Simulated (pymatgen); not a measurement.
# Two forms of Li₂MgGeO₄ told apart by their powder lines

Li₂MgGeO₄ is shown here in two structures: orthorhombic Pmn2₁ with a = 6.286 Å, b = 5.465 Å and c = 4.979 Å, and orthorhombic Pna2₁ with a = 11.073 Å, b = 5.174 Å and c = 6.475 Å; both cells were computed by DFT. Both X-ray powder patterns were calculated from the crystal structure from 1° to 30° for Cu Kα radiation (1.5418 Å) (kinematic theory, neutral, spherical atoms, B factors of 0.7 to 1.2 Å²). Lines under 2 % of the strongest are left out.

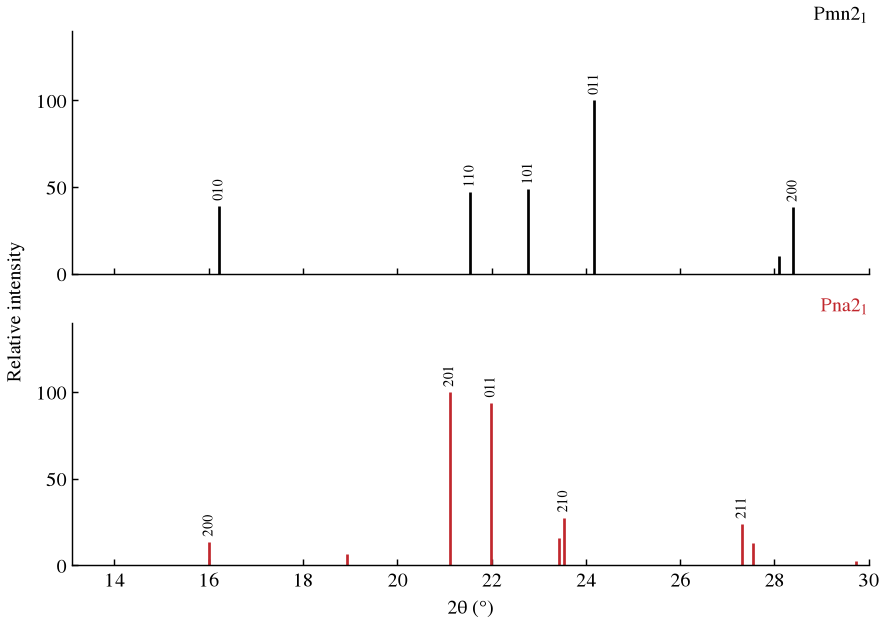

A line at 24.18° (100 %) points to Pmn2₁: Pna2₁ has none within 0.6° of it. The Pmn2₁ form takes 10.7 Å³ an atom, the Pna2₁ form 11.6 Å³. The simulation doesn't tell which of the two is stable.

Measured cost of the runs behind these results (pymatgen, X-ray powder pattern, Li2MgGeO4): 2 runs, 1.5 to 1.6 s each, on 1 thread of Arm Neoverse V1, shared host.
